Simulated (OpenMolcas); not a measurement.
Multiconfigurational calculation, with input and output: Pa⁴⁺

System: Pa⁴⁺, among 12 point charges of −1 e at 2.33 Å, cuboctahedron (Oh), whose field is part of the energies.
Method: state-averaged CASSCF, active space 1 electron in the shell 5f, basis ANO-RCC-VTZP, DKH2 scalar Hamiltonian, spin-orbit coupling by RASSI with atomic mean-field integrals (OpenMolcas).

### Input file
```
&GATEWAY
Coord
1

Pa 0.0 0.0 0.0
Basis=ANO-RCC-VTZP
Group=XYZ
NoMove
AngMom=0.0 0.0 0.0
AMFI
XField
6 Angstrom 0
1.647559 1.647559 0.000000 -1.000000
1.647559 -1.647559 0.000000 -1.000000
0.000000 1.647559 1.647559 -1.000000
0.000000 1.647559 -1.647559 -1.000000
1.647559 0.000000 1.647559 -1.000000
1.647559 0.000000 -1.647559 -1.000000
&SEWARD
&RASSCF
FileOrb=start.orb
Symmetry=2
Spin=2
nActEl=1 0 0
Inactive=21 22
Ras2=0 7
CIRoot=7 7 1
SDav=7
CIMx=300
Iter=120 100
PrWF=0.3
OrbListing=Nothing
MaxOrb=0
>>> COPY $Project.JobIph JOB001
&RASSI
NrOfJobIphs=1 7
1 2 3 4 5 6 7
IphNames
JOB001
EJob
SpinOrbit
DIPRint=1.0
SOCoupling=1000.0
Subsets=2
Property=9
'ANGMOM' 1 'ANGMOM' 2 'ANGMOM' 3 'MLTPL  1' 1 'MLTPL  1' 2 'MLTPL  1' 3
'AMFI' 1 'AMFI' 2 'AMFI' 3
SOProperty=3
'ANGMOM' 1 'ANGMOM' 2 'ANGMOM' 3
```

The file start.orb holds starting orbitals from an earlier step. A driver script formed the levels outside the program, from RASSI's spin-orbit matrix and the active-space energies, averaged over the components of each term or state.

Hardware: 1 thread of Arm Neoverse V2, 24 GiB of memory available, shared host.

Launched with:
```bash
OMP_NUM_THREADS=1 MOLCAS_MEM=2252 MOLCAS_PROJECT=a pymolcas a.inp > a.log  # once for each step of the input, in one work folder
```

### Log (extracts)
```
--- SEWARD ---
Basis set label: PA.ANO-RCC...9S8P6D4F2G1H.

      Electronic valence basis set:
      ------------------
      Associated Effective Charge  91.000000 au
      Associated Actual Charge     91.000000 au
      Nuclear Model: Point charge

      Shell  nPrim  nBasis  Cartesian Spherical Contaminant
         s      27       9        X
         p      24       8        X
         d      18       6                 X
         f      14       4                 X
         g       6       2                 X
         h       3       1                 X
                  Relativistic Douglas-Kroll-Hess integrals:
                    - DKH order of Hamiltonian: 2
                    - DKH order of Properties : 0
                  Atomic mean-field integrals
--- RASSCF ---
Wave function specifications:
      -----------------------------

      Number of closed shell electrons          86
      Number of electrons in active shells       1
      Max number of holes in RAS1 space          0
      Max nr of electrons in RAS3 space          0
      Number of inactive orbitals               43
      Number of active orbitals                  7
      Number of secondary orbitals              70
      Spin quantum number                      0.5
      State symmetry                             2
Orbital specifications:
      -----------------------

      Symmetry species                           1   2
                                                ag  au
      Frozen orbitals                            0   0
      Inactive orbitals                         21  22
      Active orbitals                            0   7
      RAS1 orbitals                              0   0
      RAS2 orbitals                              0   7
      RAS3 orbitals                              0   0
      Secondary orbitals                        36  34
      Deleted orbitals                           0   0
      Number of basis functions                 57  63
      Number of CSFs                             7
      Number of root(s) required                 7
      Iter CI   SX   CI       RASSCF       Energy    max ROT     max BLB   max BLB  Level Ln srch  Step   QN
          iter iter root      energy       change     param      element    value   shift minimum  type update
 Nr of preliminary CI iterations:   1
      Total energies have been shifted. Add               -27000.00 au
        1   1   13    0  -186.24013442    0.00E+00   1.44E-01*  21  34 2 -2.02E-01*  0.30   0.00    SX    NO
        2   1   12    0  -186.32381968   -8.37E-02* -1.10E-02   18  32 1  6.05E-02*  0.44   0.00    SX    NO
        3   1   12    0  -186.32940284   -5.58E-03*  4.61E-03   21  31 2  1.60E-02*  0.41   0.00    SX    NO
        4   1   11    0  -186.32994718   -5.44E-04* -2.02E-03   21  24 1 -5.54E-03*  0.43   0.00    SX    NO
        5   1   10    0  -186.33000431   -5.71E-05* -4.49E-04   21  31 2  1.76E-03*  0.42   0.87    QN   YES
        6   1    9    0  -186.33001100   -6.69E-06*  1.81E-04   21  31 2  4.61E-04*  0.42   1.25    QN   YES
        7   1    8    0  -186.33001144   -4.38E-07* -4.13E-05   22  26 2 -1.06E-04*  0.42   1.08    QN   YES
        8   1    8    0  -186.33001146   -2.15E-08*  3.08E-05   22  26 2 -4.70E-05   0.42   1.60    QN   YES
        9   1    7    0  -186.33001146   -5.84E-09   9.10E-06   21  31 2 -7.61E-06   0.42   1.06    QN   YES
      Convergence after  9 iterations
       10   1    7    0  -186.33001146   -1.13E-10   9.10E-06   22  32 2 -1.47E-06   0.42   1.06    QN   YES
      Natural orbitals and occupation numbers for root  1
      sym 2:  -0.000000   0.000000  -0.000000   0.000000   1.000000   0.000000  -0.000000
      Natural orbitals and occupation numbers for root  2
      sym 2:   0.000000  -0.000000  -0.000000   0.000000  -0.000000  -0.000000   1.000000
      Natural orbitals and occupation numbers for root  3
      sym 2:  -0.000000   1.000000   0.000000  -0.000000  -0.000000  -0.000000   0.000000
::    RASSCF root number  1 Total energy: -27186.33285279
::    RASSCF root number  2 Total energy: -27186.33285279
::    RASSCF root number  3 Total energy: -27186.33285279
::    RASSCF root number  4 Total energy: -27186.32907359
::    RASSCF root number  5 Total energy: -27186.32748277
::    RASSCF root number  6 Total energy: -27186.32748277
::    RASSCF root number  7 Total energy: -27186.32748277
--- RASSI ---
SPIN-FREE ENERGIES:
  (Shifted by EMIN (a.u.) =     -27186.3328527873)

 SF State       Relative EMIN(au)   Rel lowest level(eV)    D:o, cm**(-1)      L_eff

     1             0.0000000000        0.0000000000              0.0000         3.0
     2             0.0000000000        0.0000000000              0.0000         3.0
     3             0.0000000000        0.0000000000              0.0000         3.0
     4             0.0037791949        0.1028371328            829.4374         3.0
     5             0.0053700206        0.1461257059           1178.5833         3.0
     6             0.0053700206        0.1461257059           1178.5833         3.0
     7             0.0053700206        0.1461257059           1178.5833         3.0
     Dipole printing threshold changed to   1.00000000E+00
Eigenvalues of complex Hamiltonian:
   -----------------------------------
  (Shifted by EMIN (a.u.) =     -27186.3328527873)

 SO State       Relative EMIN(au)   Rel lowest level(eV)    D:o, cm**(-1)     J-value

     1            -0.0148570014        0.0000000000              0.0000         2.5
     2            -0.0148570014        0.0000000000              0.0000         2.5
     3            -0.0148570008        0.0000000151              0.0001         1.4
     4            -0.0148570008        0.0000000151              0.0001         1.4
     5            -0.0120076432        0.0775349870            625.3618         2.0
     6            -0.0120076432        0.0775349870            625.3618         2.0
     7             0.0123431233        0.7401530985           5969.7373         2.8
     8             0.0123431233        0.7401530985           5969.7373         2.8
     9             0.0161445440        0.8435950242           6804.0527         3.1
    10             0.0161445440        0.8435950242           6804.0527         3.1
    11             0.0161445449        0.8435950494           6804.0529         2.5
    12             0.0161445449        0.8435950494           6804.0529         2.5
    13             0.0169786901        0.8662932966           6987.1266         2.8
    14             0.0169786901        0.8662932966           6987.1266         2.8
Weights of the five most important spin-orbit-free states for each spin-orbit state.

 SO State  Total energy (au)           Spin-free states, spin, and weights
 -------------------------------------------------------------------------------------------------------
    1        -0.014857       3 0.5  0.4767    5 0.5  0.1426    6 0.5  0.1369    1 0.5  0.1315    2 0.5  0.1116
    2        -0.014857       3 0.5  0.4767    5 0.5  0.1426    6 0.5  0.1369    1 0.5  0.1315    2 0.5  0.1116
    3        -0.014857       2 0.5  0.3683    1 0.5  0.3484    7 0.5  0.1861    6 0.5  0.0498    5 0.5  0.0442
    4        -0.014857       2 0.5  0.3683    1 0.5  0.3484    7 0.5  0.1861    6 0.5  0.0498    5 0.5  0.0442
    5        -0.012008       4 0.5  0.4554    7 0.5  0.1815    5 0.5  0.1815    6 0.5  0.1815    2 0.5  0.0000
    6        -0.012008       4 0.5  0.4554    7 0.5  0.1815    5 0.5  0.1815    6 0.5  0.1815    2 0.5  0.0000
    7         0.012343       1 0.5  0.3333    2 0.5  0.3333    3 0.5  0.3333    6 0.5  0.0000    5 0.5  0.0000
    8         0.012343       1 0.5  0.3333    2 0.5  0.3333    3 0.5  0.3333    6 0.5  0.0000    5 0.5  0.0000
    9         0.016145       7 0.5  0.4784    2 0.5  0.1419    1 0.5  0.1370    6 0.5  0.1247    5 0.5  0.1168
   10         0.016145       7 0.5  0.4784    2 0.5  0.1419    1 0.5  0.1370    6 0.5  0.1247    5 0.5  0.1168
   11         0.016145       5 0.5  0.3631    6 0.5  0.3552    3 0.5  0.1856    1 0.5  0.0497    2 0.5  0.0448
   12         0.016145       5 0.5  0.3631    6 0.5  0.3552    3 0.5  0.1856    1 0.5  0.0497    2 0.5  0.0448
```

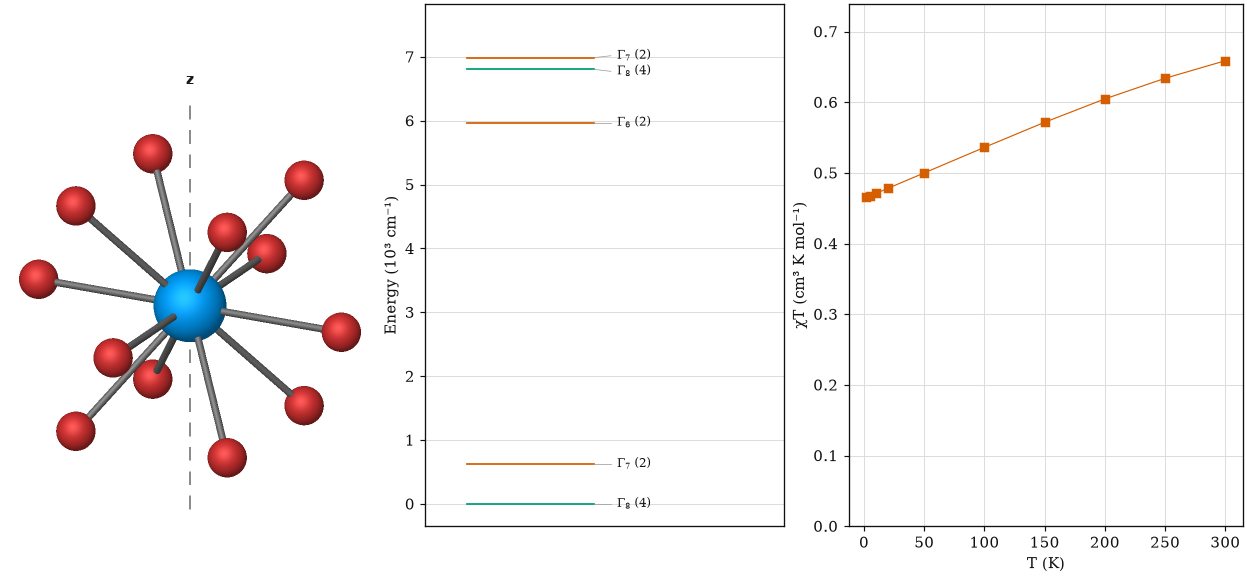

*Pa⁴⁺ (5f) among 12 point charges of −1 e at 2.33 Å, arranged as: cuboctahedron (Oh), with its levels and susceptibility. Labels give the representation in O, Td, D4 or D3 as the site allows (double group for half-integer spin) where it could be assigned and, in brackets, the degeneracy; spin-free states, where drawn, share the zero of the spin-orbit levels. Powder susceptibility by Van Vleck's formula.*

The ground level is Γ₈, 4-fold degenerate, 100 % from states of spin multiplicity 2, effective J = 2.51, with |mJ| = 1/2 the largest share (50 %). The next level lies at 625 cm⁻¹ (Γ₇). The lowest J multiplet spreads over 625 cm⁻¹. χT is 0.465 cm³ K mol⁻¹ at 2 K and 0.659 at 300 K, an effective moment of 2.30 μB.

### Results in brief

| quantity | value |
| --- | --- |
| outcome | converged |
| energy of the lowest spin-free term | −27186.33285 hartree |
| energy of the lowest spin-orbit level | −27186.34771 hartree |
| largest spread among components of a term | 0.0 cm⁻¹ |
| wall time | 3.7 s |

### Remarks

Limits: point charges have no covalency.
